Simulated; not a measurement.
# C2H8OSi: a spread of methods and bases, part 2 of 2

Gaussian basis; the settings change from run to run.

### Step 8. r2SCAN0/def2-TZVP

Set apart from the defaults: charge -1, multiplicity 2, atoms shaken by 0.15 Å, a point charge of 0.50 e beside it.

File in.yaml:

```yaml
crystal:
  periodic: [false, false, false]
  atoms:
    - {symbol: C, position_ang: [-0.891738, 0.955545, 0.275590]}
    - {symbol: C, position_ang: [-0.247701, -0.416134, 0.472885]}
    - {symbol: O, position_ang: [0.637921, 0.131325, 1.943302]}
    - {symbol: Si, position_ang: [0.983932, -0.562125, -1.078735]}
    - {symbol: H, position_ang: [-1.550080, 0.858966, -0.935961]}
    - {symbol: H, position_ang: [-1.764143, 1.642642, 0.850548]}
    - {symbol: H, position_ang: [-0.128798, 1.824715, -0.247652]}
    - {symbol: H, position_ang: [-1.166964, -0.693289, 0.834525]}
    - {symbol: H, position_ang: [0.330286, 0.419659, 2.470498]}
    - {symbol: H, position_ang: [1.964314, 0.265277, -1.296940]}
    - {symbol: H, position_ang: [-0.043255, -1.428459, -2.292402]}
    - {symbol: H, position_ang: [1.770033, -1.929830, -0.380957]}
basis:
  gaussian: {orbitals: def2-TZVP, point_charges: [{charge: 0.50, position_ang: [5.558, 0.206, -0.297]}]}
total_charge: -1
magnetization: {spin_polarized: true, initial_magnetization: 1}
hamiltonian: {xc: {name: r2SCAN0}}
output: {forces: true}
```

Command:

```console
$ dft run in.yaml --threads 4 --pin off --events-out ev --progress --plain --max-ram 10444MiB
```

Standard output:

```text
Functional definition: r2SCAN0
  name "r2SCAN0"
  cite "Bursch, Neugebauer, Ehlert & Grimme, J. Chem. Phys. 156, 134105 (2022) doi:10.1063/5.0086040"
  cite "Furness, Kaplan, Ning, Perdew & Sun, J. Phys. Chem. Lett. 11, 8208 (2020) doi:10.1021/acs.jpclett.0c02405"
  cite "Furness, Kaplan, Ning, Perdew & Sun, J. Phys. Chem. Lett. 11, 9248 (2020) doi:10.1021/acs.jpclett.0c03077"
  parent r2scan
  parameter a = 0.25
  parameter k0 = 0.174
  parameter k1 = 0.065
  parameter a1 = 4.9479
  exchange = (1 - a)*r2scan_x(k0 = k0, k1 = k1, a1 = a1) + a*exact_x
  correlation = r2scan_c
1131 factors; their error is unknown
mean field evaluation 1: about -12110.9894 eV, gradient 3.7e1 eV
mean field evaluation 2: about -12030.8581 eV, gradient 1.1e2 eV
mean field evaluation 4: about -12116.0668 eV, gradient 6.2e0 eV
mean field evaluation 8: about -12116.5048 eV, gradient 1.4e0 eV
mean field evaluation 16: about -12116.5717 eV, gradient 2.3e-2 eV
mean field evaluation 32: about -12116.5718 eV, gradient 8.5e-5 eV
mean field -12116.57179282 eV, -445.2758004787 hartree, gradient 3.1e-5 eV, S^2 0.762313; 4 other end points of the search recorded, 0 dependent functions left out
the calculation of the forces begins
reference -12116.57180520 eV, -445.2758009336 hartree; 22, 21 occupied and 156, 157 virtual orbitals, 1131 factors
Total energy: -12116.57180520 eV, -445.2758009336 hartree
Atom 0 at    -0.891738     0.955545     0.275590 Å, force    -1.608462     5.413177    -6.484174 eV/Å
Atom 1 at    -0.247701    -0.416134     0.472885 Å, force     1.807662     5.666802     2.219006 eV/Å
Atom 2 at     0.637921     0.131325     1.943302 Å, force    21.272829   -20.424247   -36.047389 eV/Å
Atom 3 at     0.983932    -0.562125    -1.078735 Å, force    -5.658283    -6.302992     1.351844 eV/Å
Atom 4 at    -1.550080     0.858966    -0.935961 Å, force     1.570679    -0.031928     3.577266 eV/Å
Atom 5 at    -1.764143     1.642642     0.850548 Å, force     2.474128    -2.620476    -0.453838 eV/Å
Atom 6 at    -0.128798     1.824715    -0.247652 Å, force    -1.645654    -2.255816     1.796600 eV/Å
Atom 7 at    -1.166964    -0.693289     0.834525 Å, force    -1.777791    -3.427302     1.059175 eV/Å
Atom 8 at     0.330286     0.419659     2.470498 Å, force   -21.595114    18.870988    34.173368 eV/Å
Atom 9 at     1.964314     0.265277    -1.296940 Å, force     4.536487     3.212796    -0.733785 eV/Å
Atom 10 at    -0.043255    -1.428459    -2.292402 Å, force     1.498736     0.445167     0.735580 eV/Å
Atom 11 at     1.770033    -1.929830    -0.380957 Å, force    -0.581759     1.508859    -1.192464 eV/Å
Dipole moment:    -0.722868     0.536392     0.491740 e Å
```

Wall time 9.5 s (4 threads of Intel Xeon Platinum 8259CL at 2.50GHz, shared host); peak memory 0.55 GiB.

Largest force 46.574 eV/Å, ⟨S²⟩ 0.762.

### Step 9. CAM-B3LYP/def2-TZVPD

This run has charge +1, multiplicity 2.

File in.yaml:

```yaml
crystal:
  periodic: [false, false, false]
  atoms:
    - {symbol: C, position_ang: [-0.963288, 0.976162, 0.028906]}
    - {symbol: C, position_ang: [-0.155255, -0.233335, 0.464444]}
    - {symbol: O, position_ang: [0.706627, 0.067788, 1.555433]}
    - {symbol: Si, position_ang: [0.959619, -0.900274, -0.916776]}
    - {symbol: H, position_ang: [-1.623672, 0.731001, -0.807091]}
    - {symbol: H, position_ang: [-1.593782, 1.338588, 0.849183]}
    - {symbol: H, position_ang: [-0.307433, 1.794699, -0.277772]}
    - {symbol: H, position_ang: [-0.850278, -1.041350, 0.743732]}
    - {symbol: H, position_ang: [0.176835, 0.434479, 2.269917]}
    - {symbol: H, position_ang: [1.894579, 0.163815, -1.367609]}
    - {symbol: H, position_ang: [0.102818, -1.308580, -2.064243]}
    - {symbol: H, position_ang: [1.730231, -2.078295, -0.444223]}
basis:
  gaussian: {orbitals: def2-TZVPD}
total_charge: 1
magnetization: {spin_polarized: true, initial_magnetization: 1}
hamiltonian: {xc: {name: CAM-B3LYP}}
output: {forces: true}
```

The command is unchanged.

Standard output:

```text
Functional definition: CAM-B3LYP
  name "CAM-B3LYP"
  cite "Yanai, Tew & Handy, Chem. Phys. Lett. 393, 51 (2004) doi:10.1016/j.cplett.2004.06.011"
  cite "Iikura, Tsuneda, Yanai & Hirao, J. Chem. Phys. 115, 3540 (2001) doi:10.1063/1.1383587"
  cite "Becke, Phys. Rev. A 38, 3098 (1988) doi:10.1103/PhysRevA.38.3098"
  cite "Lee, Yang & Parr, Phys. Rev. B 37, 785 (1988) doi:10.1103/PhysRevB.37.785"
  cite "Vosko, Wilk & Nusair, Can. J. Phys. 58, 1200 (1980) doi:10.1139/p80-159"
  parameter alpha = 0.19
  parameter beta = 0.46
  parameter omega = 0.33/bohr
  parameter ac = 0.81
  # Exact exchange under (alpha + beta erf(omega r))/r, Becke's under what is left of 1/r.
  exchange = (1 - alpha - beta)*b88_x + beta*b88_x_sr(omega) + alpha*exact_x + beta*exact_x_lr(omega)
  correlation = (1 - ac)*vwn5_c + ac*lyp_c
1224 factors; their error is unknown
578 factors; integrals over basis functions are off by at most 1.2e-5 eV
mean field evaluation 1: about -12101.7957 eV, gradient 6.1e1 eV
mean field evaluation 2: about -12056.3066 eV, gradient 1.1e2 eV
mean field evaluation 4: about -12117.2378 eV, gradient 1.1e1 eV
mean field evaluation 8: about -12118.3308 eV, gradient 2.5e0 eV
mean field evaluation 16: about -12118.5579 eV, gradient 7.9e-1 eV
mean field evaluation 32: about -12117.2990 eV, gradient 9.3e0 eV
mean field -12118.59383565 eV, -445.3501091822 hartree, gradient 1.4e-5 eV, S^2 0.754553; 4 other end points of the search recorded, 0 dependent functions left out
the calculation of the forces begins
reference -12118.59397426 eV, -445.3501142761 hartree; 21, 20 occupied and 208, 209 virtual orbitals, 1224 factors
Total energy: -12118.59397426 eV, -445.3501142761 hartree
Atom 0 at    -0.963288     0.976162     0.028906 Å, force     0.027232    -0.646025     0.055641 eV/Å
Atom 1 at    -0.155255    -0.233335     0.464444 Å, force     0.034730     3.773940     2.070629 eV/Å
Atom 2 at     0.706627     0.067788     1.555433 Å, force    -1.313593    -2.187508    -1.486088 eV/Å
Atom 3 at     0.959619    -0.900274    -0.916776 Å, force     1.716006    -1.761978    -2.399572 eV/Å
Atom 4 at    -1.623672     0.731001    -0.807091 Å, force     0.013677    -0.098217     0.159889 eV/Å
Atom 5 at    -1.593782     1.338588     0.849183 Å, force    -0.063842     0.132087     0.034528 eV/Å
Atom 6 at    -0.307433     1.794699    -0.277772 Å, force     0.073684    -0.009124     0.159138 eV/Å
Atom 7 at    -0.850278    -1.041350     0.743732 Å, force     0.354419    -1.230100    -0.268555 eV/Å
Atom 8 at     0.176835     0.434479     2.269917 Å, force     0.021932     1.326446     0.441513 eV/Å
Atom 9 at     1.894579     0.163815    -1.367609 Å, force    -0.380199     0.185065     0.453733 eV/Å
Atom 10 at     0.102818    -1.308580    -2.064243 Å, force    -0.172554     0.234593     0.479308 eV/Å
Atom 11 at     1.730231    -2.078295    -0.444223 Å, force    -0.311491     0.280820     0.299837 eV/Å
Dipole moment:    -0.489773     0.147040     0.333401 e Å
```

It took 18 s on 4 threads of Intel Xeon Platinum 8259CL at 2.50GHz, shared host; peak memory 1.2 GiB.

Largest force 4.305 eV/Å, ⟨S²⟩ 0.755.

### Step 10. BLYP/6-31++G**

This run has a grid of angular degree 47, the search for lower states set to light.

in.yaml: that of step 9 with these lines changed.

```diff
@@ -16,6 +16,5 @@
 basis:
-  gaussian: {orbitals: def2-TZVPD}
-total_charge: 1
-magnetization: {spin_polarized: true, initial_magnetization: 1}
-hamiltonian: {xc: {name: CAM-B3LYP}}
+  gaussian: {orbitals: "6-31++G**", final_grid: {core_spheres: 20, valence_spheres: 16, degree: 47}}
+hamiltonian: {xc: {name: BLYP}}
+scf: {lower_state_search: light}
 output: {forces: true}
```

Same command.

Standard output:

```text
Functional definition: BLYP
  name "BLYP"
  cite "Becke, Phys. Rev. A 38, 3098 (1988) doi:10.1103/PhysRevA.38.3098"
  cite "Lee, Yang & Parr, Phys. Rev. B 37, 785 (1988) doi:10.1103/PhysRevB.37.785"
  parameter beta = 0.0042
  parameter a = 0.04918
  parameter b = 0.132
  parameter c = 0.2533
  parameter d = 0.349
  exchange = b88_x(beta = beta)
  correlation = lyp_c(a = a, b = b, c = c, d = d)
1279 factors; their error is unknown
mean field evaluation 1: about -12112.0491 eV, gradient 7.8e1 eV
mean field evaluation 2: about -12032.9913 eV, gradient 1.8e2 eV
mean field evaluation 4: about -12125.9241 eV, gradient 1.9e1 eV
mean field evaluation 8: about -12126.6140 eV, gradient 3.1e-1 eV
mean field evaluation 16: about -12126.5493 eV, gradient 4.5e-4 eV
mean field -12126.54927457 eV, -445.6424661703 hartree, gradient 3.4e-5 eV, S^2 0.000000; 0 other end points of the search recorded, 0 dependent functions left out
the calculation of the forces begins
reference -12126.54975994 eV, -445.6424840070 hartree; 21, 21 occupied and 107, 107 virtual orbitals, 1279 factors
Total energy: -12126.54975994 eV, -445.6424840070 hartree
Atom 0 at    -0.963288     0.976162     0.028906 Å, force    -0.178742     0.235742    -0.096655 eV/Å
Atom 1 at    -0.155255    -0.233335     0.464444 Å, force    -0.308217    -0.310474    -0.403184 eV/Å
Atom 2 at     0.706627     0.067788     1.555433 Å, force     1.011129    -0.093384     0.262997 eV/Å
Atom 3 at     0.959619    -0.900274    -0.916776 Å, force     0.262074    -0.182584    -0.278132 eV/Å
Atom 4 at    -1.623672     0.731001    -0.807091 Å, force    -0.227804    -0.045956    -0.245497 eV/Å
Atom 5 at    -1.593782     1.338588     0.849183 Å, force    -0.214776     0.141731     0.233972 eV/Å
Atom 6 at    -0.307433     1.794699    -0.277772 Å, force     0.160827     0.268819    -0.088642 eV/Å
Atom 7 at    -0.850278    -1.041350     0.743732 Å, force    -0.219923    -0.254745     0.089141 eV/Å
Atom 8 at     0.176835     0.434479     2.269917 Å, force    -0.380884     0.316657     0.667201 eV/Å
Atom 9 at     1.894579     0.163815    -1.367609 Å, force     0.096227     0.097715    -0.054677 eV/Å
Atom 10 at     0.102818    -1.308580    -2.064243 Å, force    -0.081461    -0.047658    -0.120842 eV/Å
Atom 11 at     1.730231    -2.078295    -0.444223 Å, force     0.081552    -0.125863     0.034318 eV/Å
Dipole moment:    -0.407204     0.105241     0.077173 e Å
```

Wall time 2.9 s (4 threads of Intel Xeon Platinum 8259CL at 2.50GHz, shared host).

Largest force 1.049 eV/Å, dipole 2.05 D.

### Step 11. All runs side by side

```tsv
level	charge	multiplicity	geometry	functions	energy (eV)	time
B3LYP5/STO-3G	-1	2	relaxed	32	-11968.263	1.6 s
revPBE0/6-31++G**	0	1	scaled	128	-12122.443	2.1 s
SPW92/def2-mTZVPP	0	1	relaxed	129	-12062.775	0.85 s
PBEsol/def2-TZVPD	0	1	shaken	229	-12087.059	2 s
PBE/def2-SVPD	1	2	scaled, point charge	151	-12091.824	6.5 s
HSE06/def2-TZVPP	0	1	relaxed	247	-12122.072	13 s
r2SCAN0/def2-TZVP	-1	2	shaken, point charge	178	-12116.572	9.5 s
CAM-B3LYP/def2-TZVPD	1	2	relaxed	229	-12118.594	18 s
BLYP/6-31++G**	0	1	relaxed	128	-12126.550	2.9 s
```

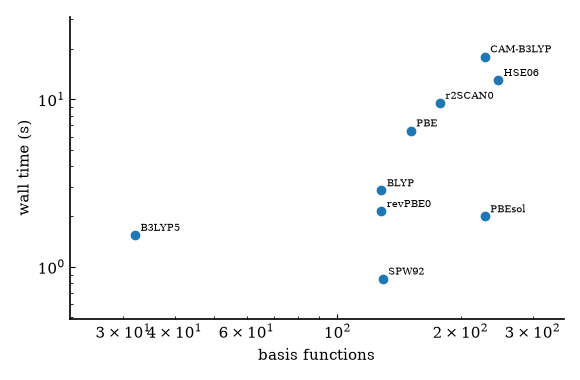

Wall time against the number of basis functions (shared host).

### Step 12. Results

The summary covers parts 1 to 2.

| quantity | value |
| --- | --- |
| runs | 9 |
| quickest | SPW92/def2-mTZVPP, 0.85 s |
| slowest | CAM-B3LYP/def2-TZVPD, 18 s |
| spread of total energies, same state and geometry | 63.8 eV |
| dipole, same state and geometry | 1.97 to 2.05 D |

In words: Run time spans a factor of 21, from SPW92/def2-mTZVPP to CAM-B3LYP/def2-TZVPD. The jobs differ in tasks and options as well as level. Total energies at one charge and spin differ by 64 eV between levels, so only differences within one level mean anything. At the PBE0-D4/def2-TZVP geometry and in the same state, runs without warnings or point charges leave forces up to 1.05 eV/Å (BLYP/6-31++G**), against 4.1 eV/Å where the atoms were moved.
